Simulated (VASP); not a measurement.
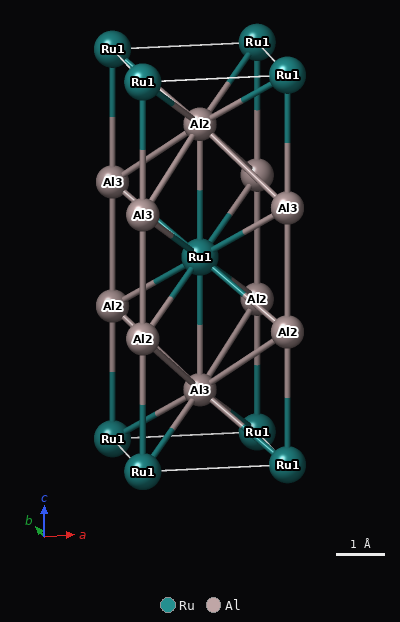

Figure 1. The starting structure (ball-and-stick view of the cell 2 times as large as that of the calculation, set on its symmetry axes, seen slightly off an axis; atoms are numbered from 1 in the order of the input).

**Geometry relaxation, with input and output: Al2Ru (part 1 of 4)**

The run: geometry relaxation of Al2Ru (I4/mmm, 3 atoms in the cell). Method and program: Kohn-Sham DFT of a periodic cell, optB86b-vdW, spin-orbit coupling, VASP PAW PBE potentials, recommended, release 54, no spin polarisation (VASP 6.6.1).

The structure derives from a Materials Project entry.

### INCAR
```
PREC = Medium ; ENCUT = 700
EDIFF = 1E-6 ; ISMEAR = 1
SIGMA = 0.2 ; LREAL = F
LASPH = T ; NELM = 100
ALGO = Normal ; ISIF = 3
LWAVE = F ; LCHARG = F
MAGMOM = 0 0 0 0 0 0 0 0 0 ; LORBIT = 11
LSORBIT = T ; GGA_COMPAT = F
LMAXMIX = 4 ; GGA = MK
LUSE_VDW = T ; AGGAC = 0.0
PARAM1 = 0.1234 ; PARAM2 = 1.0
IBRION = 2 ; NSW = 60
EDIFFG = -0.01
```

### KPOINTS
```
Automatic mesh
0
Gamma
  9 9 9
```

### POSCAR
```
Al2Ru
1.0
   -1.5604216200      1.5604216200      4.2218055900
    1.5604216200     -1.5604216200      4.2218055900
    1.5604216200      1.5604216200     -4.2218055900
Ru Al
1 2
Cartesian
    0.0000000000      0.0000000000      0.0000000000
    0.0000000000      0.0000000000      2.8775641986
    0.0000000000      0.0000000000      5.5660469814
```

Run on 1 thread of Intel Xeon @ 2.90GHz (Ice Lake), 128 GiB of memory available, shared host.

Launched with:
```bash
cat potpaw_PBE.54/Ru_pv/POTCAR potpaw_PBE.54/Al/POTCAR > POTCAR
mpirun -np 1 vasp_ncl > vasp.out
```

### OSZICAR
```
N       E                     dE             d eps       ncg     rms          rms(c)
DAV:   1     0.184501669498E+03    0.18450E+03   -0.12307E+04  4288   0.170E+03
DAV:   2    -0.756551528153E+01   -0.19207E+03   -0.18650E+03  4444   0.411E+02
DAV:   3    -0.141767077751E+02   -0.66112E+01   -0.64911E+01  5172   0.710E+01
DAV:   4    -0.142732442847E+02   -0.96537E-01   -0.96892E-01  4900   0.810E+00
DAV:   5    -0.142756212353E+02   -0.23770E-02   -0.18782E-02  5112   0.120E+00    0.129E+01
DAV:   6    -0.137839004818E+02    0.49172E+00   -0.62994E+00  4640   0.246E+01    0.371E+00
DAV:   7    -0.135235461945E+02    0.26035E+00   -0.15992E+00  4576   0.123E+01    0.285E+00
DAV:   8    -0.134785545626E+02    0.44992E-01   -0.10650E-01  4620   0.359E+00    0.635E-01
DAV:   9    -0.134762894704E+02    0.22651E-02   -0.55902E-03  4900   0.642E-01    0.379E-01
DAV:  10    -0.134760605498E+02    0.22892E-03   -0.46867E-04  4732   0.206E-01    0.158E-01
DAV:  11    -0.134760450380E+02    0.15512E-04   -0.34267E-04  4584   0.182E-01    0.396E-02
DAV:  12    -0.134760329195E+02    0.12119E-04   -0.11133E-04  4508   0.108E-01    0.231E-02
DAV:  13    -0.134760311027E+02    0.18168E-05   -0.71071E-06  4776   0.279E-02    0.440E-03
DAV:  14    -0.134760309102E+02    0.19254E-06   -0.29071E-07  2260   0.441E-03
   1 F= -.13476031E+02 E0= -.13477126E+02  d E =-.134760E+02  mag=     0.0000    -0.0000    -0.0000
       N       E                     dE             d eps       ncg     rms          rms(c)
DAV:   1    -0.137324969872E+02   -0.25647E+00   -0.36861E+00  4460   0.240E+01    0.423E+00
DAV:   2    -0.136343080943E+02    0.98189E-01   -0.31593E+00  4548   0.175E+01    0.298E+00
DAV:   3    -0.134767163284E+02    0.15759E+00   -0.49809E-01  4488   0.694E+00    0.414E-01
DAV:   4    -0.134753031214E+02    0.14132E-02   -0.23558E-02  4644   0.103E+00    0.233E-01
DAV:   5    -0.134751884257E+02    0.11470E-03   -0.22323E-03  4700   0.502E-01    0.119E-01
DAV:   6    -0.134752526154E+02   -0.64190E-04   -0.97625E-05  5524   0.808E-02    0.729E-02
DAV:   7    -0.134752807967E+02   -0.28181E-04   -0.16450E-04  4460   0.107E-01    0.128E-02
DAV:   8    -0.134752785301E+02    0.22666E-05   -0.13379E-05  4896   0.380E-02    0.442E-03
DAV:   9    -0.134752785107E+02    0.19365E-07   -0.39745E-07  2364   0.549E-03
   2 F= -.13475279E+02 E0= -.13476443E+02  d E =0.752399E-03  mag=    -0.0000     0.0000     0.0000
       N       E                     dE             d eps       ncg     rms          rms(c)
DAV:   1    -0.135490951982E+02   -0.73817E-01   -0.10186E+00  4448   0.126E+01    0.239E+00
DAV:   2    -0.135088609493E+02    0.40234E-01   -0.69606E-01  4512   0.842E+00    0.139E+00
DAV:   3    -0.134794382481E+02    0.29423E-01   -0.11094E-01  4456   0.331E+00    0.223E-01
DAV:   4    -0.134790870915E+02    0.35116E-03   -0.34368E-03  4588   0.453E-01    0.124E-01
DAV:   5    -0.134791138881E+02   -0.26797E-04   -0.27005E-04  5036   0.170E-01    0.827E-02
DAV:   6    -0.134791409323E+02   -0.27044E-04   -0.22254E-05  4856   0.386E-02    0.423E-02
DAV:   7    -0.134791441001E+02   -0.31679E-05   -0.36801E-05  4572   0.524E-02    0.384E-03
DAV:   8    -0.134791438211E+02    0.27901E-06   -0.13854E-06  4072   0.117E-02
   3 F= -.13479144E+02 E0= -.13480272E+02  d E =-.311291E-02  mag=    -0.0000     0.0000    -0.0000
       N       E                     dE             d eps       ncg     rms          rms(c)
DAV:   1    -0.134791655645E+02   -0.21464E-04   -0.31966E-04  4468   0.223E-01    0.417E-02
DAV:   2    -0.134791535182E+02    0.12046E-04   -0.23251E-04  4540   0.154E-01    0.251E-02
DAV:   3    -0.134791431695E+02    0.10349E-04   -0.36354E-05  4488   0.602E-02    0.342E-03
DAV:   4    -0.134791428880E+02    0.28150E-06   -0.11553E-06  3692   0.821E-03
   4 F= -.13479143E+02 E0= -.13480271E+02  d E =-.311198E-02  mag=     0.0000     0.0000     0.0000
       N       E                     dE             d eps       ncg     rms          rms(c)
DAV:   1    -0.134808219507E+02   -0.16788E-02   -0.43866E-02  4372   0.186E+00    0.211E-01
DAV:   2    -0.134797361108E+02    0.10858E-02   -0.33104E-03  4752   0.593E-01    0.130E-01
DAV:   3    -0.134794647024E+02    0.27141E-03   -0.82964E-04  4604   0.287E-01    0.578E-02
DAV:   4    -0.134793765348E+02    0.88168E-04   -0.28090E-04  5552   0.148E-01    0.225E-02
DAV:   5    -0.134793773868E+02   -0.85205E-06   -0.11030E-05  4520   0.350E-02    0.155E-02
DAV:   6    -0.134793776014E+02   -0.21462E-06   -0.53690E-07  2736   0.872E-03
   5 F= -.13479378E+02 E0= -.13480522E+02  d E =-.234713E-03  mag=     0.0000     0.0000     0.0000
       N       E                     dE             d eps       ncg     rms          rms(c)
DAV:   1    -0.134793839967E+02   -0.66098E-05   -0.18560E-04  4380   0.122E-01    0.138E-02
DAV:   2    -0.134793792397E+02    0.47570E-05   -0.14991E-05  4784   0.397E-02    0.865E-03
DAV:   3    -0.134793781344E+02    0.11053E-05   -0.36739E-06  3880   0.191E-02    0.384E-03
DAV:   4    -0.134793777782E+02    0.35626E-06   -0.13023E-06  3588   0.104E-02
   6 F= -.13479378E+02 E0= -.13480524E+02  d E =-.234890E-03  mag=     0.0000     0.0000    -0.0000
       N       E                     dE             d eps       ncg     rms          rms(c)
DAV:   1    -0.134796311960E+02   -0.25306E-03   -0.38708E-03  4404   0.638E-01    0.991E-02
DAV:   2    -0.134795094597E+02    0.12174E-03   -0.16284E-03  4532   0.404E-01    0.734E-02
DAV:   3    -0.134794360202E+02    0.73439E-04   -0.25766E-04  4460   0.162E-01    0.155E-02
DAV:   4    -0.134794322847E+02    0.37355E-05   -0.21446E-05  4872   0.379E-02    0.666E-03
DAV:   5    -0.134794323834E+02   -0.98693E-07   -0.11471E-06  3360   0.105E-02
   7 F= -.13479432E+02 E0= -.13480576E+02  d E =-.546053E-04  mag=     0.0000     0.0000    -0.0000
       N       E                     dE             d eps       ncg     rms          rms(c)
DAV:   1    -0.134794352986E+02   -0.30139E-05   -0.33755E-04  4408   0.188E-01    0.284E-02
DAV:   2    -0.134794247732E+02    0.10525E-04   -0.13700E-04  4536   0.118E-01    0.217E-02
DAV:   3    -0.134794187777E+02    0.59954E-05   -0.21414E-05  4480   0.467E-02    0.492E-03
DAV:   4    -0.134794185995E+02    0.17828E-06   -0.19608E-06  4192   0.113E-02
   8 F= -.13479419E+02 E0= -.13480561E+02  d E =-.408213E-04  mag=    -0.0000     0.0000    -0.0000
```

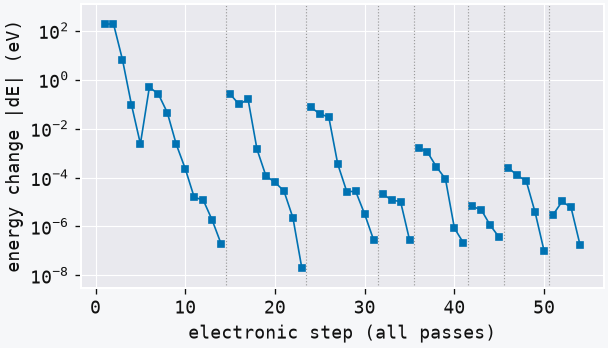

Figure 2. Convergence of the self-consistent field: energy change |dE| against the electronic step. Each stretch between dotted lines is the SCF of one geometry step of a relaxation. The 8 ionic steps take 4 to 14 electronic steps each. The density is held fixed in the first few steps, and dE rises again when its update begins.

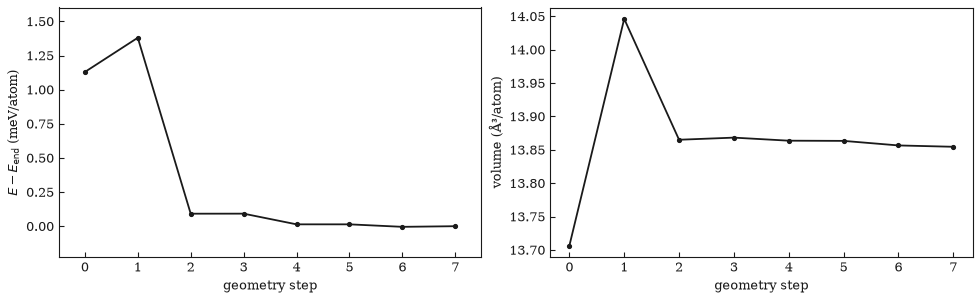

Figure 3. Progress of the relaxation, step by step (steps are counted from 0).

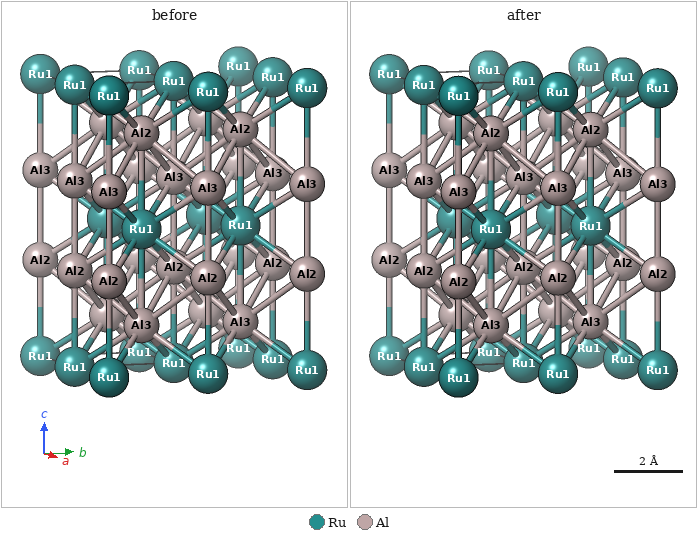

Figure 4. Before (left) and after (right) the relaxation, at one scale (ball-and-stick view of the cell 2 times as large as that of the calculation, set on its symmetry axes, repeated 2 × 2 × 1, seen slightly off an axis). After 7 geometry steps the energy has fallen by 1.1 meV per atom. The largest force component goes from 0.012 to 0.008 eV/Å. No atom moves by more than 0.005 Å relative to the cell. Cell: a = b 3.121 → 3.139 Å (+0.6 %), c 8.444 → 8.437 Å (−0.1 %). Volume +1.1 %. Distances before and after: Ru1–Al2 2.584 → 2.595 Å, Al2–Al3 2.687 → 2.696 Å. The space group stays I4/mmm (No. 139). (Atoms are counted from 1 in the order of the input.)

### Parts of OUTCAR
```
PREC = Medium
   ENCUT = 700
   EDIFF = 1E-6
   ISMEAR = 1
   LREAL = F
   LASPH = T
   NELM = 100
   ISIF = 3
   LORBIT = 11
   LSORBIT = T
   GGA = MK
   IBRION = 2
   NSW = 60
   EDIFFG = -0.01

 ion  position               nearest neighbor table
   1  0.000  0.000  0.000-   3 2.58   3 2.58   3 2.58   2 2.58   3 2.58   2 2.58   2 2.58   2 2.58
                             2 2.88   3 2.88
   2  0.341  0.341  0.000-   1 2.58   1 2.58   1 2.58   1 2.58   3 2.69   3 2.69   3 2.69   3 2.69
                             3 2.69   1 2.88
   3  0.659  0.659  0.000-   1 2.58   1 2.58   1 2.58   1 2.58   2 2.69   2 2.69   2 2.69   2 2.69
                             2 2.69   1 2.88

  LATTYP: Found a body centered tetragonal cell.
 ALAT       =     3.1208432400
 C/A-ratio  =     2.7055544065

  Lattice vectors:

 A1 = (  -1.5604216200,   1.5604216200,   4.2218055900)
 A2 = (   1.5604216200,  -1.5604216200,   4.2218055900)
 A3 = (   1.5604216200,   1.5604216200,  -4.2218055900)

Analysis of symmetry for initial positions (statically):
=====================================================================
 Subroutine PRICEL returns:
 Original cell was already a primitive cell.

 Routine SETGRP: Setting up the symmetry group for a
 body centered tetragonal supercell.

 Subroutine GETGRP returns: Found 16 space group operations
 (whereof 16 operations were pure point group operations)
 out of a pool of 16 trial point group operations.

The static configuration has the point symmetry D_4h.

Analysis of symmetry for dynamics (positions and initial velocities):
=====================================================================
 Subroutine PRICEL returns:
 Original cell was already a primitive cell.

 Routine SETGRP: Setting up the symmetry group for a
 body centered tetragonal supercell.

 Subroutine GETGRP returns: Found 16 space group operations
 (whereof 16 operations were pure point group operations)
 out of a pool of 16 trial point group operations.

The dynamic configuration has the point symmetry D_4h.

Analysis of structural, dynamic, and magnetic symmetry:
=====================================================================
 Subroutine PRICEL returns:
 Original cell was already a primitive cell.

 Routine SETGRP: Setting up the symmetry group for a
 body centered tetragonal supercell.

 Subroutine GETGRP returns: Found 16 space group operations
 (whereof 16 operations were pure point group operations)
 out of a pool of 16 trial point group operations.

The overall configuration has the point symmetry D_4h.

 Subroutine INISYM returns: Found 16 space group operations
 (whereof 16 operations are pure point group operations),
 and found     1 'primitive' translations

----------------------------------------------------------------------------------------

                                     Primitive cell

  volume of cell :      41.1190

  direct lattice vectors                    reciprocal lattice vectors
    -1.560421620  1.560421620  4.221805590     0.000000000  0.320426219  0.118432739
     1.560421620 -1.560421620  4.221805590     0.320426219  0.000000000  0.118432739
     1.560421620  1.560421620 -4.221805590     0.320426219  0.320426219  0.000000000

  length of vectors
     4.763766756  4.763766756  4.763766756     0.341612757  0.341612757  0.453151105

  position of ions in fractional coordinates (direct lattice)
     0.000000000  0.000000000  0.000000000
     0.340797810  0.340797810  0.000000000
     0.659202190  0.659202190  0.000000000

  ion indices of the primitive-cell ions
   primitive index   ion index
                 1           1
                 2           2
                 3           3

----------------------------------------------------------------------------------------

 KPOINTS: Automatic mesh

Automatic generation of k-mesh.
 Grid dimensions read from file:
 generate k-points for:    9    9    9

 Generating k-lattice:

  Cartesian coordinates                     Fractional coordinates (reciprocal lattice)
     0.000000000  0.035602913  0.013159193     0.111111111  0.000000000 -0.000000000
     0.035602913  0.000000000  0.013159193     0.000000000  0.111111111 -0.000000000
     0.035602913  0.035602913  0.000000000     0.000000000  0.000000000  0.111111111

  Length of vectors
     0.037956973  0.037956973  0.050350123

  Shift w.r.t. Gamma in fractional coordinates (k-lattice)
     0.000000000  0.000000000  0.000000000

 Subroutine IBZKPT returns following result:
 ===========================================

 Found     75 irreducible k-points:

 Following reciprocal coordinates:
            Coordinates               Weight
  0.000000  0.000000  0.000000      1.000000
  0.111111  0.000000 -0.000000      8.000000
  0.222222  0.000000 -0.000000      8.000000
  0.333333  0.000000 -0.000000      8.000000
  0.444444  0.000000 -0.000000      8.000000
  0.111111  0.111111 -0.000000      8.000000
  0.222222  0.111111 -0.000000     16.000000
  0.333333  0.111111 -0.000000     16.000000
  0.444444  0.111111 -0.000000     16.000000
 -0.444444  0.111111  0.000000     16.000000
 -0.333333  0.111111  0.000000     16.000000
 -0.222222  0.111111 -0.000000     16.000000
 -0.111111  0.111111  0.000000      4.000000
  0.222222  0.222222 -0.000000      8.000000
  0.333333  0.222222 -0.000000     16.000000
  0.444444  0.222222 -0.000000     16.000000
 -0.444444  0.222222  0.000000     16.000000
 -0.333333  0.222222  0.000000     16.000000
 -0.222222  0.222222  0.000000      4.000000
  0.333333  0.333333 -0.000000      8.000000
  0.444444  0.333333 -0.000000     16.000000
 -0.444444  0.333333  0.000000     16.000000
 -0.333333  0.333333  0.000000      4.000000
  0.444444  0.444444 -0.000000      8.000000
 [... further k-points ...]
```

The optB86b-vdW cell relaxation with spin-orbit coupling behind this (3 atoms in its input) took 12 min (wall time) on one MPI rank of Intel Xeon Platinum 8375C (Ice Lake). The machine was shared with other jobs, which can slow a run.
